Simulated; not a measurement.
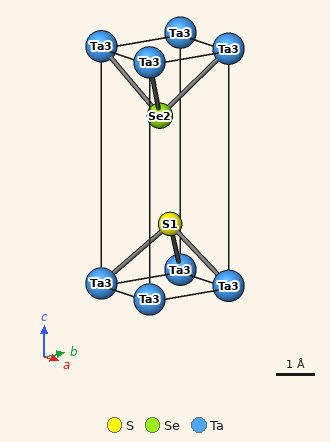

*The structure (ball-and-stick view of the cell of the calculation, seen slightly off an axis; atoms are numbered from 1 in the order of the input). An atom can appear more than once, as a periodic image.*

## Single-point calculation, with input and output: TaSeS

TaSeS (P3m1, 3 atoms in the cell), computed with DFT PBE, scalar-relativistic, plane waves, PAW, spin-polarised.

The structure derives from a Materials Project entry. Figures and captions count atoms from 1; the log counts them from 0 in places.

## Input
```yaml
crystal:
  lattice:
    - [3.4333282265, 0.0, 0.0]
    - [-1.7166641133, 2.9733494638, 0.0]
    - [0.0, 0.0, 6.3999508541]
  atoms:
    - { symbol: S, position: [0.3333333333, 0.6666666667, 0.245495] }
    - { symbol: Se, position: [0.6666666667, 0.3333333333, 0.743908] }
    - { symbol: Ta, position: [0.0, 0.0, 0.010597], spin: 1.0 }
basis:
  ecutwfc: 420
  ecutrho_ratio: 4
kpoints:
  mp_grid: { grid: [8, 8, 4] }
hamiltonian:
  xc: pbe
scf:
  occupations: { method: gaussian, width: 0.05 }
output:
  forces: true
  stress: true
  eigenvalues: true
  populations: true
magnetization:
  spin_polarized: true
```

Hardware: 4 threads of Arm Neoverse V1, 24 GiB of memory available, shared host.

Command:
```bash
dft run input.yaml --threads 4 --pin off --max-ram 8192MiB --backend cpu --events-out ev --progress --plain --runs-dir out
```

## The program's output
```
Engine: dft, aarch64-unknown-linux-gnu
Pseudopotentials: kind: paw
Pseudopotential: S, paw, valence charge 6, recommended cutoff 420 eV (normal), S.paw
Pseudopotential: Se, paw, valence charge 16, recommended cutoff 420 eV (normal), Se.paw
Pseudopotential: Ta, paw, valence charge 13, recommended cutoff 420 eV (normal), Ta.paw
Functional definition: PBE
  parameter kappa = 0.804
  parameter beta = 0.06672455060314922
  exchange = pbe_x(kappa = kappa, mu = beta*pi^2/3)
  correlation = pbe_c(beta = beta)
Crystal: 3 atoms, lattice volume = 65.334 Å³
Basis set: ecut = 420 eV, 1305 PW (Γ), exchange–correlation on 48×48×90 points (8 copies of the dense FFT grid, shifted against one another)
Bands: 22, of which v1, the nominal top of the filled ones, is band 18 counted from 1 (17 counted from 0)
Symmetry: 6 space group operations
Space group: P3m1 (ITA 156), of the structure as read, at distance tolerance 4.0e-5 Å
Magnetic group: BNS 156.49 (UNI 1279), of the structure as read, at distance tolerance 4.0e-5 Å
k-points: 35 of 256 (time reversal used)
Non-local potential: S, projectors of the file, l = 0: 2, l = 1: 2, l = 2: 2
Non-local potential: Se, projectors of the file, l = 0: 2, l = 1: 2, l = 2: 3, l = 3: 1
Non-local potential: Ta, projectors of the file, l = 0: 3, l = 1: 2, l = 2: 2, l = 3: 1
PAW form: soft (Blöchl's): semilocal exchange-correlation on the pseudo side does not see the compensation charge
PAW one-centre angular grid: S, 110 points (default); XC on 64 Gauss nodes
PAW one-centre angular grid: Se, 590 points (default); XC on 64 Gauss nodes
PAW one-centre angular grid: Ta, 590 points (default); XC on 64 Gauss nodes
Initial density: superposition of atomic densities (chi_scale 0.1, normalization cell, long waves kept (reshape's long-wave potential 0.09 eV rms))
Starting moments: Σ|m| = 1 μB on 1 of 3 sites
Initial wavefunctions: pseudopotential atomic-orbital guess
Functional: x = pbe(κ = 0.804, μ = 0.2195149727645171), c = pbe(β = 0.06672455060314922)
SCF iter   1: F=—  HF=-16307.399153 eV  |F-HF|=—  |Δ(HF+E_count)|=         —  Δρ=3.06e-2 (↑2.47e-2 ↓3.06e-2)  dr2=6.31e0  dr2_m=8.08e-2  M=0.258 μB ∫|m|=0.300 μB  β_m=0.30  ethr=3.10e-3  ⟨swp⟩=6.1  Hψ=7576  notcnv=0
Mixer restart at iter 1: flushing history
preconditioner: auto → Kerker (q_TF=auto, 2.459 Å⁻¹)  [metal: Δε(μ)=0.015 eV  Ē_g=8.521 eV  σ=0.050 eV  W_gap=0.17  n_scr=22 (ndim 8)  ℏωp=18.9 eV  f_vac=0.019  D(μ)=1.82/eV (n_scr^D=10)]
spin=Collinear: Kerker preconditioning applied to the charge; magnetization (m = ρ↑ − ρ↓) channel mixes plain (no charge-response kernel on spin).
SCF iter   2: F=—  HF=-16306.942773 eV  |F-HF|=—  |Δ(HF+E_count)|=   4.56e-1  Δρ=2.28e-2 (↑1.85e-2 ↓2.28e-2)  dr2=3.86e0  dr2_m=4.12e-2  M=0.251 μB ∫|m|=0.288 μB  β_m=0.65  ethr=3.10e-3  ⟨swp⟩=2.0  Hψ=2353  notcnv=0  defer=17
SCF iter   3: F=—  HF=-16306.118408 eV  |F-HF|=—  |Δ(HF+E_count)|=   8.24e-1  Δρ=4.86e-3 (↑4.86e-3 ↓4.71e-3)  dr2=2.16e-1  dr2_m=3.59e-4  M=0.193 μB ∫|m|=0.201 μB  β_m=0.67  ethr=3.10e-3  ⟨swp⟩=3.0  Hψ=2444  notcnv=0  defer=17
SCF iter   4: F=—  HF=-16306.107596 eV  |F-HF|=—  |Δ(HF+E_count)|=   1.08e-2  Δρ=3.36e-3 (↑3.36e-3 ↓3.20e-3)  dr2=5.64e-2  dr2_m=1.22e-4  M=0.157 μB ∫|m|=0.161 μB  β_m=0.83  ethr=6.17e-4  ⟨swp⟩=2.1  Hψ=2420  notcnv=0  defer=16
SCF iter   5: F=—  HF=-16306.111702 eV  |F-HF|=—  |Δ(HF+E_count)|=   4.11e-3  Δρ=1.12e-3 (↑1.03e-3 ↓1.12e-3)  dr2=9.39e-3  dr2_m=3.67e-5  M=0.123 μB ∫|m|=0.124 μB  β_m=0.87  ethr=1.61e-4  ⟨swp⟩=2.1  Hψ=2432  notcnv=0  defer=16
SCF iter   6: F=—  HF=-16306.115440 eV  |F-HF|=—  |Δ(HF+E_count)|=   3.74e-3  Δρ=6.56e-4 (↑5.84e-4 ↓6.56e-4)  dr2=2.95e-3  dr2_m=1.33e-5  M=0.103 μB ∫|m|=0.104 μB  β_m=0.94  ethr=2.68e-5  ⟨swp⟩=2.0  Hψ=1994  notcnv=0  defer=16
SCF iter   7: F=—  HF=-16306.116290 eV  |F-HF|=—  |Δ(HF+E_count)|=   8.51e-4  Δρ=1.94e-4 (↑1.94e-4 ↓1.86e-4)  dr2=1.23e-4  dr2_m=5.50e-6  M=0.083 μB ∫|m|=0.084 μB  β_m=0.97  ethr=8.43e-6  ⟨swp⟩=2.0  Hψ=2064  notcnv=0  defer=16
SCF iter   8: F=—  HF=-16306.116466 eV  |F-HF|=—  |Δ(HF+E_count)|=   1.75e-4  Δρ=1.29e-4 (↑1.29e-4 ↓9.05e-5)  dr2=3.25e-5  dr2_m=4.91e-6  M=0.075 μB ∫|m|=0.076 μB  β_m=0.98  ethr=3.51e-7  ⟨swp⟩=2.1  Hψ=2208  notcnv=0  defer=16
SCF iter   9: F=—  HF=-16306.116488 eV  |F-HF|=—  |Δ(HF+E_count)|=   2.22e-5  Δρ=7.50e-5 (↑6.43e-5 ↓7.50e-5)  dr2=1.96e-6  dr2_m=2.70e-6  M=0.066 μB ∫|m|=0.067 μB  β_m=0.99  ethr=9.29e-8  ⟨swp⟩=2.0  Hψ=2183  notcnv=0  defer=16
SCF iter  10: F=—  HF=-16306.116495 eV  |F-HF|=—  |Δ(HF+E_count)|=   7.36e-6  Δρ=5.21e-5 (↑5.21e-5 ↓5.05e-5)  dr2=3.34e-7  dr2_m=1.53e-6  M=0.057 μB ∫|m|=0.057 μB  β_m=1.00  ethr=5.59e-9  ⟨swp⟩=2.8  Hψ=2914  notcnv=0  defer=16
SCF iter  11: F=—  HF=-16306.116499 eV  |F-HF|=—  |Δ(HF+E_count)|=   3.40e-6  Δρ=4.46e-5 (↑4.46e-5 ↓4.21e-5)  dr2=1.16e-7  dr2_m=1.11e-6  M=0.052 μB ∫|m|=0.052 μB  β_m=1.00  ethr=9.54e-10  ⟨swp⟩=2.8  Hψ=2918  notcnv=0  defer=16
SCF iter  12: F=—  HF=-16306.116506 eV  |F-HF|=—  |Δ(HF+E_count)|=   7.92e-6  Δρ=2.23e-5 (↑2.02e-5 ↓2.23e-5)  dr2=3.37e-7  dr2_m=2.45e-7  M=0.031 μB ∫|m|=0.031 μB  β_m=1.00  ethr=3.31e-10  ⟨swp⟩=4.0  Hψ=4319  notcnv=0  defer=16
SCF iter  13: F=—  HF=-16306.116509 eV  |F-HF|=—  |Δ(HF+E_count)|=   2.11e-6  Δρ=1.26e-5 (↑1.26e-5 ↓1.20e-5)  dr2=1.16e-7  dr2_m=7.86e-8  M=0.019 μB ∫|m|=0.020 μB  β_m=1.00  ethr=3.31e-10  ⟨swp⟩=3.0  Hψ=3583  notcnv=0  defer=16
SCF iter  14: F=—  HF=-16306.116510 eV  |F-HF|=—  |Δ(HF+E_count)|=   1.23e-6  Δρ=4.90e-6 (↑4.90e-6 ↓3.32e-6)  dr2=7.21e-8  dr2_m=5.41e-9  M=0.005 μB ∫|m|=0.005 μB  β_m=0.96  ethr=3.31e-10  ⟨swp⟩=3.1  Hψ=3597  notcnv=0  defer=16
SCF iter  15: F=—  HF=-16306.116510 eV  |F-HF|=—  |Δ(HF+E_count)|=   8.08e-8  Δρ=2.36e-6 (↑2.36e-6 ↓1.65e-6)  dr2=2.19e-8  dr2_m=8.25e-10  M=0.002 μB ∫|m|=0.002 μB  β_m=0.98  ethr=2.06e-10  ⟨swp⟩=3.0  Hψ=3034  notcnv=0  defer=16
SCF iter  16: F=—  HF=-16306.116510 eV  |F-HF|=—  |Δ(HF+E_count)|=   2.40e-8  Δρ=5.71e-7 (↑5.71e-7 ↓5.28e-7)  dr2=1.34e-9  dr2_m=1.74e-11  M=-0.000 μB ∫|m|=0.000 μB  β_m=0.99  ethr=6.26e-11  ⟨swp⟩=3.0  Hψ=3223  notcnv=0  defer=16
SCF iter  17: F=-16306.116510 eV  HF=-16306.116510 eV  |F-HF|=2.87e-10  |Δ(HF+E_count)|=   1.26e-9  Δρ=2.20e-7 (↑2.12e-7 ↓2.20e-7)  dr2=4.98e-10  dr2_m=4.83e-13  M=-0.000 μB ∫|m|=0.000 μB  ethr=3.81e-12  ⟨swp⟩=2.5  Hψ=4987  notcnv=0
SCF 1 converged in 17 iterations: F = -16306.116510 eV  dr2 = 4.98e-10
  greatest PAW one-centre occupation: 1.000 electrons in one spin orbital (limit 2), on the Se atom at site 1 (counted from 0), in its partial waves of l = 2
```

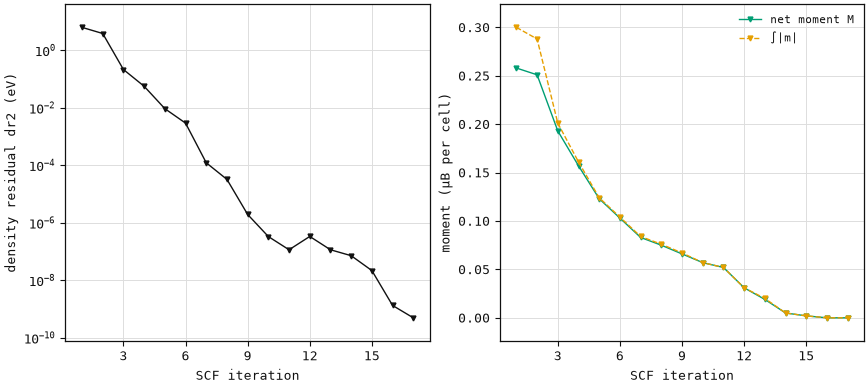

*Convergence of the self-consistent field: density residual dr2 and magnetic moment against the SCF iteration.*

The residual comes down, with one marked jump up, by a factor of about 3, at step 12. The net moment goes from 0.3 to 0.0 μB per cell, and ∫|m| falls to zero.

```
WARN: the starting moments were not kept: the SCF closed with an absolute magnetisation of 8.0e-5 μB, where they sum to 1 μB in size (1 site). That is at most 0.1 of that sum. Measured as dr2_m measures the in/out step, that magnetisation stands 7.9e-10 eV from none, at or under the dr2_threshold of 1.0e-7 eV: it is no larger than a step whose dr2_m would equal this threshold. The system may hold no moment; this SCF shows only that its start led to no more than that. To try another start: raise the starting moments (crystal.atoms[].spin, magnetization.per_species, magnetization.initial_magnetization, or on a non-collinear deck that types none of these the spinor_matrix: blocks that start its atoms; where the total moment is fixed, keep their sum and leave initial_magnetization as it is; typed ones take the place of any that the run laid by itself, positive ones on a crystal's lanthanoids without a Hubbard term where scf.initial_density.shell_occupations: [] is typed) or, if the notice of its spin-set hold's release reads "site moments contracting" or "site moments show no strong build", lengthen the hold (scf.mixing.spin_hold: { on: { confirm: 4 } }). Each may lead to a state that holds a moment. A second SCF, from the converged charge density, with the starting moments and any scf.initial_density.shell_occupations laid on it anew, would have followed, and was not run: the deck does not ask for one (magnetization.retry_lost_moments is false, the default). To let it run, set magnetization.retry_lost_moments: true and run the deck again, where that key's refused combinations let it; where memory then withholds it, that run's warning says so.
SCF converged after 17 iterations
Magnetization: -0.0001 μB (17.5000 up, 17.5000 down)
Absolute magnetization: 0.0001 μB (∫|ρ↑−ρ↓|, with the PAW one-centre terms)
Spin contamination: 0.0000 ħ² per cell (⟨S²⟩ above its minimum at these occupations)
Per-site moments (μB) at R_I (Å): [(-6.497640667147164e-6, 1.0262271852175062), (-4.45585177370305e-6, 1.079016884994619), (-3.508402314941953e-5, 1.0262271852175062)]
Free energy (F): -16306.116510 eV
Harris-Foulkes:  -16306.116510 eV  (|F-HF|=2.87e-10)
Internal energy: -16306.111546 eV  (E = F + TS)
E sigma→0 (E₀):  -16306.114028 eV
Entropy (-TS):   -0.004964 eV (-1.655 meV/atom)
Fermi energy:    10.330854 eV
--- Per-component energies (eV) ---
  E_band       = -564.487797
  E_kinetic    = 590.242969
  E_local      = -4011.248095  (includes V_loc(G=0)·N_el)
  E_nonlocal   = -553.359355
  E_hartree    = 1849.166370
  E_xc         = -419.819689
  E_vxc        = -389.707632  (∫ρ·V_xc dr)
  E_paw        = -10907.951078  (= ΣΔE_a)
  E_vpaw       = 101.251218  (= ΣTr[D̂ρ^β])
  E_aug_tail   = -0.000428  (compensation charges beyond the density's cutoff)
  E_ewald      = -2853.142242
  E_smearing   = -0.004964  (= −TS)
  E_closure    = 0.000000  (closes the sum)
  Σ components = -16306.116510   (vs F -16306.116510, Δ=0.00e0)
--- Forces (eV/Å), atoms counted from 1 ---
  atom   1  S     -0.00000000    -0.00000000    -0.14079710
  atom   2  Se     0.00000000     0.00000000     0.13889177
  atom   3  Ta    -0.00000000    -0.00000000     0.00191845
  max |Σ_I F_I| component: 1.31e-5 eV/Å
--- Stress (GPa, compression-positive) ---
       -0.350127       0.000000      -0.000000
        0.000000      -0.350127      -0.000000
       -0.000000      -0.000000      -0.482027
  P = ⅓ Tr σ = -0.3941 GPa (-3.941 kbar)
--- Band table (eV; the first three rows and the last of 70) ---
  k-point 0 ↑: bands = ["-58.5298", "-37.4403", "-37.4403", "-37.4304", "-37.4304", "-37.4245", "-24.9658", "-24.9658", "-24.9641", "-4.3701", "-2.8850", "3.8011", "6.8099", "6.8099", "8.7830", "10.0666", "10.0666", "10.3317", "10.5076", "10.5076", "14.0960", "14.0960"]
  k-point 1 ↑: bands = ["-58.5298", "-37.4403", "-37.4403", "-37.4304", "-37.4304", "-37.4245", "-24.9658", "-24.9658", "-24.9641", "-4.2850", "-3.0336", "4.1866", "6.8193", "6.8193", "7.8147", "10.0173", "10.0173", "10.5001", "10.5001", "10.8396", "14.2203", "14.2203"]
  k-point 2 ↑: bands = ["-58.5298", "-37.4403", "-37.4403", "-37.4304", "-37.4304", "-37.4245", "-24.9658", "-24.9658", "-24.9641", "-4.1780", "-3.2012", "4.7237", "6.8289", "6.8289", "6.9345", "9.9693", "9.9693", "10.4928", "10.4928", "11.0985", "14.3481", "14.3481"]
  k-point 34 ↓: bands = ["-58.5201", "-37.4396", "-37.4389", "-37.4309", "-37.4304", "-37.4231", "-25.1430", "-25.0844", "-24.9163", "-2.5884", "-2.3709", "4.6456", "5.2953", "5.8845", "6.6070", "6.8319", "7.3219", "10.8523", "11.9290", "12.1576", "14.3279", "15.4993"]
--- Löwdin populations: 3 sites ---
  site symbol       q [e]    m [muB]
     0      S      6.2362    -0.0000
     1     Se     16.1605    -0.0000
     2     Ta     12.4185    -0.0001
  spilling = 0.005277 (of n_electrons = 35.000000)
```

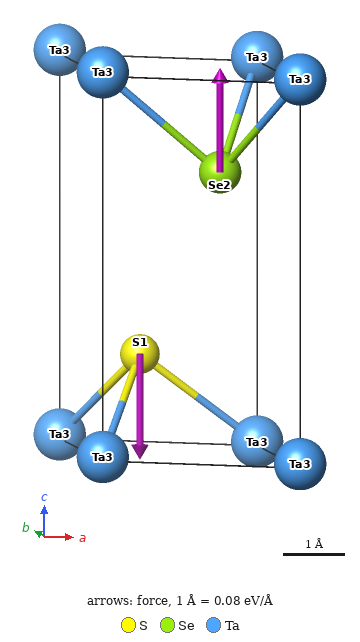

*Forces on the atoms as pink arrows (ball-and-stick view of the cell of the calculation, seen slightly off an axis; atoms are numbered from 1 in the order of the input); the smallest are left out.*

The largest act on S1 (0.14 eV/Å); Se2 (0.14 eV/Å). The geometry is not a stationary point of this energy.

## Results in brief

- outcome: converged
- space group (tolerance 0.01 Å): P3m1 (156)
- electrons treated: 35
- free energy: −16306.1165 eV
- Fermi energy: 10.331 eV
- gap on the k-point mesh: none (metallic)
- net moment of the cell: 0.00 μB
- integrated absolute moment: 0.00 μB
- pressure: −0.39 GPa
- largest force (length of the vector): 0.141 eV/Å
- wall time: 5.9 s (CPU time 21 s)
- peak memory: 0.46 GiB

The program warns: some starting moments were not kept. Spin–orbit coupling is left out, which matters for Ta.
